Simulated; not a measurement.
# Energy along a hop: V_Cl in Li₂CdCl₄

A Cl vacancy in Li₂CdCl₄ (Imma), in a supercell of 56 atoms with charge +1. A path for a Cl atom between two relaxed sites was found by the nudged elastic band method with five images, the highest of which climbs to the saddle (PBEsol). Points are images; the line only guides the eye.

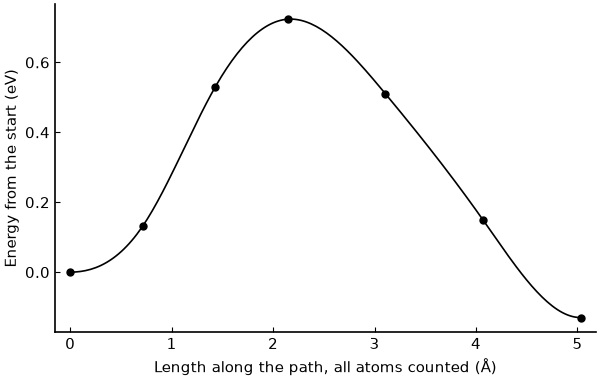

The barrier is 0.72 eV forwards and 0.85 eV back; the end lies 0.13 eV below the start. At the highest image the moving Cl atom is 2.30 Å from its nearest neighbour, a Li atom, against 2.35 Å at the start. With an assumed attempt frequency of 10¹³ per second, that means about 8.3 × 10⁶ hops per second at 600 K. Charged cells stand in a uniform background. Whether Li₂CdCl₄ takes this structure at room conditions isn't tested here.

Values given without a source come from calculations.

Cost of the run (nudged elastic band, PBEsol, Li16Cd8Cl31, 55 atoms, charge +1, k-mesh 1×1×1, cutoff 420 eV): 91 s of wall time on 16 threads of Intel Xeon 6975P-C (Granite Rapids), shared host.
